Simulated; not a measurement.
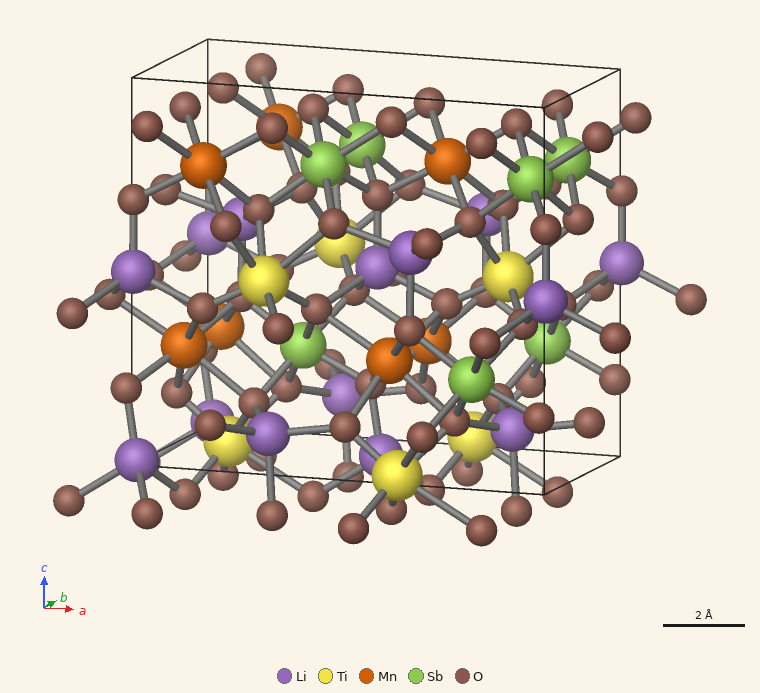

The structure as given in the input (ball-and-stick view of the cell 2 times as large as that of the calculation, set on its symmetry axes, seen slightly off an axis; bonded neighbours outside the cell are drawn too). An atom can appear more than once, as a periodic image.

## Field-gradient calculation, with input and output: Li4Ti2Mn3Sb3O16 (part 1 of 3)

The run: field-gradient calculation of Li4Ti2Mn3Sb3O16 (28 atoms in the cell). Method and program: DFT, PBE, plane-wave PAW, default files, scalar-relativistic, spin-polarised.

The structure derives from a Materials Project entry. Figures and captions count atoms from 1; the log counts them from 0 in places.

The input:
```yaml
crystal:
  lattice:
    - [5.393934, -3.102462, 0.0]
    - [5.393934, 3.102462, 0.0]
    - [-0.194921, 0.0, 9.765446]
  atoms:
    - { symbol: Li, position: [0.669591, 0.669591, 0.894391] }
    - { symbol: Li, position: [0.987971, 0.987971, 0.986538] }
    - { symbol: Li, position: [0.996559, 0.996559, 0.500488] }
    - { symbol: Li, position: [0.323771, 0.323771, 0.39999] }
    - { symbol: Ti, position: [0.679977, 0.679977, 0.500285], spin: 2.0 }
    - { symbol: Ti, position: [0.35676, 0.35676, 0.97756], spin: 2.0 }
    - { symbol: Mn, position: [0.826231, 0.826231, 0.213196], spin: 4.0 }
    - { symbol: Mn, position: [0.664526, 0.176441, 0.710329], spin: 4.0 }
    - { symbol: Mn, position: [0.176441, 0.664526, 0.710329], spin: 4.0 }
    - { symbol: Sb, position: [0.826339, 0.334403, 0.21605] }
    - { symbol: Sb, position: [0.334403, 0.826339, 0.21605] }
    - { symbol: Sb, position: [0.176658, 0.176658, 0.716016] }
    - { symbol: O, position: [0.851729, 0.345457, 0.591931] }
    - { symbol: O, position: [0.510249, 0.510249, 0.339397] }
    - { symbol: O, position: [0.659693, 0.659693, 0.104091] }
    - { symbol: O, position: [0.996328, 0.996328, 0.314397] }
    - { symbol: O, position: [0.01335, 0.01335, 0.802767] }
    - { symbol: O, position: [0.345457, 0.851729, 0.591931] }
    - { symbol: O, position: [0.948831, 0.51559, 0.341701] }
    - { symbol: O, position: [0.51559, 0.948831, 0.341701] }
    - { symbol: O, position: [0.1524, 0.1524, 0.104284] }
    - { symbol: O, position: [0.82855, 0.82855, 0.581822] }
    - { symbol: O, position: [0.468507, 0.045223, 0.850068] }
    - { symbol: O, position: [0.045223, 0.468507, 0.850068] }
    - { symbol: O, position: [0.32655, 0.32655, 0.601145] }
    - { symbol: O, position: [0.666663, 0.166848, 0.094504] }
    - { symbol: O, position: [0.483368, 0.483368, 0.862306] }
    - { symbol: O, position: [0.166848, 0.666663, 0.094504] }
magnetization:
  spin_polarized: true
kpoints:
  mp_grid: { grid: [4, 4, 3] }
scf:
  occupations: { method: fermi_dirac, width: 0.02 }
hamiltonian:
  xc: pbe
  pseudopotentials: { kind: paw }
output:
  forces: true
  stress: true
  populations: true
  efg:
    quadrupole_moments_barn: { Li: -0.0401, Ti: 0.247, Mn: 0.33, Sb: -0.543, O: -0.02558 }
    contact_densities: true
```

Command:
```bash
dft run input.yaml --threads 2 --pin off --max-ram 5120MiB --backend cpu --events-out ev --progress --plain --runs-dir out
```

Log:
```
Sb: output.efg is read without spin–orbit coupling, which moves field gradients at and beside such atoms by some per cent and up to a factor of two; PAW files take it under magnetization.noncollinear and magnetization.spin_orbit
Engine: dft, x86_64-unknown-linux-gnu
Pseudopotentials: kind: paw
Pseudopotential: Li, paw, valence charge 3, recommended cutoff 420 eV (normal), Li.paw
Pseudopotential: Ti, paw, valence charge 12, recommended cutoff 420 eV (normal), Ti.paw
Pseudopotential: Mn, paw, valence charge 15, recommended cutoff 420 eV (normal), Mn.paw
Pseudopotential: Sb, paw, valence charge 15, recommended cutoff 420 eV (normal), Sb.paw
Pseudopotential: O, paw, valence charge 6, recommended cutoff 420 eV (normal), O.paw
Functional definition: PBE
  parameter kappa = 0.804
  parameter beta = 0.06672455060314922
  exchange = pbe_x(kappa = kappa, mu = beta*pi^2/3)
  correlation = pbe_c(beta = beta)
Crystal: 28 atoms, lattice volume = 326.839 Å³
Basis set: ecut = 420 eV, 6405 PW (Γ), exchange–correlation on 90×90×144 points (8 copies of the dense FFT grid, shifted against one another)
Bands: 147, of which v1, the nominal top of the filled ones, is band 111 counted from 1 (110 counted from 0)
Symmetry: 2 space group operations
Space group: Cm (ITA 8), of the structure as read, at distance tolerance 6.9e-5 Å
Magnetic group: BNS 8.32 (UNI 39), of the structure as read, at distance tolerance 6.9e-5 Å
k-points: 17 of 48 (time reversal used)
Non-local potential: Li, projectors of the file, l = 0: 3, l = 1: 2, l = 2: 1
Non-local potential: Ti, projectors of the file, l = 0: 3, l = 1: 2, l = 2: 3, l = 3: 1
Non-local potential: Mn, projectors of the file, l = 0: 3, l = 1: 2, l = 2: 3, l = 3: 1
Non-local potential: Sb, projectors of the file, l = 0: 2, l = 1: 2, l = 2: 2, l = 3: 2
Non-local potential: O, projectors of the file, l = 0: 2, l = 1: 2, l = 2: 1
PAW form: soft (Blöchl's): semilocal exchange-correlation on the pseudo side does not see the compensation charge
PAW one-centre angular grid: Li, 110 points (default); XC on 64 Gauss nodes
PAW one-centre angular grid: Ti, 590 points (default); XC on 64 Gauss nodes
PAW one-centre angular grid: Mn, 590 points (default); XC on 64 Gauss nodes
PAW one-centre angular grid: Sb, 590 points (default); XC on 64 Gauss nodes
PAW one-centre angular grid: O, 110 points (default); XC on 64 Gauss nodes
Initial density: superposition of atomic densities (chi_scale 0.1, normalization cell, long waves kept (reshape's long-wave potential 0.58 eV rms))
Starting moments: Σ|m| = 16 μB on 5 of 28 sites
Initial wavefunctions: pseudopotential atomic-orbital guess
Functional: x = pbe(κ = 0.804, μ = 0.2195149727645171), c = pbe(β = 0.06672455060314922)
SCF iter   1: F=—  HF=-46072.467262 eV  |F-HF|=—  |Δ(HF+E_count)|=         —  Δρ=9.79e-2 (↑9.79e-2 ↓7.78e-2)  dr2=1.19e2  dr2_m=4.14e0  M=12.395 μB ∫|m|=12.570 μB  β_m=0.30  ethr=3.10e-3  ⟨swp⟩=5.9  Hψ=18648  notcnv=0  defer=44
Mixer restart at iter 1: flushing history
preconditioner: auto → Kerker (q_TF=auto, 2.558 Å⁻¹)  [metal: Δε(μ)=0.004 eV  Ē_g=11.391 eV  σ=0.020 eV  W_gap=0.05  n_scr=96 (ndim 8)  ℏωp=24.6 eV  f_vac=0.000  D(μ)=21.60/eV (n_scr^D=234)]
spin=Collinear: Kerker preconditioning applied to the charge; magnetization (m = ρ↑ − ρ↓) channel mixes plain (no charge-response kernel on spin).
SCF iter   2: F=—  HF=-46066.026527 eV  |F-HF|=—  |Δ(HF+E_count)|=    6.44e0  Δρ=5.94e-2 (↑5.94e-2 ↓3.59e-2)  dr2=3.79e1  dr2_m=3.06e0  M=14.000 μB ∫|m|=14.039 μB  β_m=0.42  ethr=3.10e-3  ⟨swp⟩=2.7  Hψ=10340  notcnv=0  defer=791
SCF iter   3: F=—  HF=-46061.127025 eV  |F-HF|=—  |Δ(HF+E_count)|=    4.90e0  Δρ=1.99e-2 (↑1.96e-2 ↓1.99e-2)  dr2=1.39e1  dr2_m=3.51e-1  M=14.023 μB ∫|m|=14.159 μB  β_m=0.50  ethr=3.10e-3  ⟨swp⟩=2.5  Hψ=10064  notcnv=0  defer=797
SCF iter   4: F=—  HF=-46059.069156 eV  |F-HF|=—  |Δ(HF+E_count)|=    2.06e0  Δρ=1.08e-2 (↑8.06e-3 ↓1.08e-2)  dr2=4.24e0  dr2_m=5.34e-2  M=14.410 μB ∫|m|=14.577 μB  β_m=0.65  ethr=3.10e-3  ⟨swp⟩=2.6  Hψ=6536  notcnv=0  defer=764
SCF iter   5: F=—  HF=-46058.952297 eV  |F-HF|=—  |Δ(HF+E_count)|=   1.17e-1  Δρ=1.15e-2 (↑1.15e-2 ↓6.38e-3)  dr2=1.44e0  dr2_m=9.78e-2  M=14.444 μB ∫|m|=14.587 μB  β_m=0.73  ethr=1.91e-3  ⟨swp⟩=2.2  Hψ=6347  notcnv=0  defer=757
SCF iter   6: F=—  HF=-46058.921608 eV  |F-HF|=—  |Δ(HF+E_count)|=   3.07e-2  Δρ=1.02e-2 (↑1.02e-2 ↓4.05e-3)  dr2=5.24e-1  dr2_m=9.07e-2  M=14.845 μB ∫|m|=14.897 μB  β_m=0.66  ethr=6.50e-4  ⟨swp⟩=2.9  Hψ=9492  notcnv=0  defer=764
SCF iter   7: F=—  HF=-46058.886313 eV  |F-HF|=—  |Δ(HF+E_count)|=   3.53e-2  Δρ=3.35e-3 (↑3.35e-3 ↓2.29e-3)  dr2=1.89e-1  dr2_m=9.31e-3  M=14.810 μB ∫|m|=14.865 μB  β_m=0.83  ethr=2.36e-4  ⟨swp⟩=2.5  Hψ=9464  notcnv=0  defer=774
SCF iter   8: F=—  HF=-46058.887910 eV  |F-HF|=—  |Δ(HF+E_count)|=   1.60e-3  Δρ=1.83e-3 (↑1.39e-3 ↓1.83e-3)  dr2=6.49e-2  dr2_m=2.86e-3  M=14.850 μB ∫|m|=14.900 μB  β_m=0.83  ethr=8.50e-5  ⟨swp⟩=2.6  Hψ=6968  notcnv=0  defer=776
SCF iter   9: F=—  HF=-46058.881550 eV  |F-HF|=—  |Δ(HF+E_count)|=   6.36e-3  Δρ=1.99e-3 (↑1.99e-3 ↓1.12e-3)  dr2=3.31e-2  dr2_m=3.88e-3  M=14.834 μB ∫|m|=14.889 μB  β_m=0.79  ethr=2.92e-5  ⟨swp⟩=2.0  Hψ=8796  notcnv=0  defer=776
SCF iter  10: F=—  HF=-46058.880433 eV  |F-HF|=—  |Δ(HF+E_count)|=   1.12e-3  Δρ=1.06e-3 (↑1.06e-3 ↓6.45e-4)  dr2=1.12e-2  dr2_m=7.17e-4  M=14.847 μB ∫|m|=14.901 μB  β_m=0.72  ethr=1.49e-5  ⟨swp⟩=2.6  Hψ=9101  notcnv=0  defer=776
SCF iter  11: F=—  HF=-46058.878556 eV  |F-HF|=—  |Δ(HF+E_count)|=   1.88e-3  Δρ=4.77e-4 (↑4.77e-4 ↓2.91e-4)  dr2=3.34e-3  dr2_m=1.85e-4  M=14.865 μB ∫|m|=14.918 μB  β_m=0.73  ethr=5.04e-6  ⟨swp⟩=2.0  Hψ=9094  notcnv=0  defer=776
SCF iter  12: F=—  HF=-46058.878408 eV  |F-HF|=—  |Δ(HF+E_count)|=   1.47e-4  Δρ=2.55e-4 (↑2.55e-4 ↓1.68e-4)  dr2=8.75e-4  dr2_m=3.10e-5  M=14.866 μB ∫|m|=14.919 μB  β_m=0.78  ethr=1.50e-6  ⟨swp⟩=2.8  Hψ=8815  notcnv=0  defer=776
SCF iter  13: F=—  HF=-46058.878525 eV  |F-HF|=—  |Δ(HF+E_count)|=   1.17e-4  Δρ=1.68e-4 (↑1.68e-4 ↓1.09e-4)  dr2=3.18e-4  dr2_m=2.29e-5  M=14.863 μB ∫|m|=14.917 μB  β_m=0.86  ethr=3.94e-7  ⟨swp⟩=2.0  Hψ=7864  notcnv=0  defer=776
SCF iter  14: F=—  HF=-46058.878547 eV  |F-HF|=—  |Δ(HF+E_count)|=   2.16e-5  Δρ=1.08e-4 (↑1.08e-4 ↓5.93e-5)  dr2=9.48e-5  dr2_m=9.89e-6  M=14.867 μB ∫|m|=14.920 μB  β_m=0.93  ethr=1.43e-7  ⟨swp⟩=2.0  Hψ=7742  notcnv=0  defer=776
SCF iter  15: F=—  HF=-46058.878535 eV  |F-HF|=—  |Δ(HF+E_count)|=   1.20e-5  Δρ=6.32e-5 (↑6.32e-5 ↓5.05e-5)  dr2=4.61e-5  dr2_m=9.80e-7  M=14.865 μB ∫|m|=14.919 μB  β_m=0.81  ethr=4.27e-8  ⟨swp⟩=2.0  Hψ=8361  notcnv=0  defer=776
SCF iter  16: F=—  HF=-46058.878532 eV  |F-HF|=—  |Δ(HF+E_count)|=   2.77e-6  Δρ=2.00e-5 (↑2.00e-5 ↓1.40e-5)  dr2=1.12e-5  dr2_m=1.04e-7  M=14.866 μB ∫|m|=14.919 μB  β_m=0.87  ethr=2.08e-8  ⟨swp⟩=2.0  Hψ=6799  notcnv=0  defer=776
SCF iter  17: F=—  HF=-46058.878532 eV  |F-HF|=—  |Δ(HF+E_count)|=   6.11e-7  Δρ=1.63e-5 (↑1.63e-5 ↓1.13e-5)  dr2=4.72e-6  dr2_m=1.10e-7  M=14.866 μB ∫|m|=14.920 μB  β_m=0.86  ethr=5.06e-9  ⟨swp⟩=2.1  Hψ=6906  notcnv=0  defer=776
SCF iter  18: F=—  HF=-46058.878531 eV  |F-HF|=—  |Δ(HF+E_count)|=   3.24e-7  Δρ=7.61e-6 (↑7.61e-6 ↓6.44e-6)  dr2=1.59e-6  dr2_m=1.16e-8  M=14.866 μB ∫|m|=14.920 μB  β_m=0.88  ethr=2.13e-9  ⟨swp⟩=2.0  Hψ=6783  notcnv=0  defer=776
SCF iter  19: F=—  HF=-46058.878531 eV  |F-HF|=—  |Δ(HF+E_count)|=   1.26e-7  Δρ=5.25e-6 (↑5.25e-6 ↓4.76e-6)  dr2=7.07e-7  dr2_m=3.30e-9  M=14.866 μB ∫|m|=14.920 μB  β_m=0.84  ethr=7.17e-10  ⟨swp⟩=2.0  Hψ=6748  notcnv=0  defer=776
SCF iter  20: F=—  HF=-46058.878531 eV  |F-HF|=—  |Δ(HF+E_count)|=   7.78e-8  Δρ=3.97e-6 (↑3.97e-6 ↓2.73e-6)  dr2=2.59e-7  dr2_m=5.51e-9  M=14.866 μB ∫|m|=14.920 μB  β_m=0.77  ethr=3.18e-10  ⟨swp⟩=2.0  Hψ=6724  notcnv=0  defer=776
SCF iter  21: F=—  HF=-46058.878531 eV  |F-HF|=—  |Δ(HF+E_count)|=   2.28e-8  Δρ=2.19e-6 (↑2.19e-6 ↓1.71e-6)  dr2=1.40e-7  dr2_m=1.41e-9  M=14.866 μB ∫|m|=14.920 μB  β_m=0.77  ethr=1.16e-10  ⟨swp⟩=2.0  Hψ=6776  notcnv=0  defer=776
SCF iter  22: F=—  HF=-46058.878531 eV  |F-HF|=—  |Δ(HF+E_count)|=   2.10e-9  Δρ=1.68e-6 (↑1.68e-6 ↓1.13e-6)  dr2=5.84e-8  dr2_m=1.36e-9  M=14.866 μB ∫|m|=14.920 μB  β_m=0.80  ethr=6.32e-11  ⟨swp⟩=2.1  Hψ=7054  notcnv=0  defer=776
SCF iter  23: F=-46058.878531 eV  HF=-46058.878531 eV  |F-HF|=4.91e-8  |Δ(HF+E_count)|=   1.43e-9  Δρ=2.76e-6 (↑2.76e-6 ↓1.20e-6)  dr2=5.78e-8  dr2_m=3.96e-9  M=14.866 μB ∫|m|=14.920 μB  ethr=2.63e-11  ⟨swp⟩=10.6  Hψ=24556  notcnv=0
SCF 1 converged in 23 iterations: F = -46058.878531 eV  dr2 = 5.78e-8
  greatest PAW one-centre occupation: 1.004 electrons in one spin orbital (limit 2), on the Mn atom at site 6 (counted from 0), in its partial waves of l = 1
Bands: 148, of which v1, the nominal top of the filled ones, is band 111 counted from 1 (110 counted from 0)
Symmetry: 1 space group operations
k-points: 26 of 48 (time reversal used)
Starting moments: Σ|m| = 17.22 μB on 5 of 28 sites
```

The run behind this (28 atoms in its input) took 22 min of wall time on 2 threads of Intel Xeon at 2.5 GHz (Skylake/Cascade Lake), with a peak memory of 2.2 GiB. The host was shared, so the time is rough. The program was a development build.
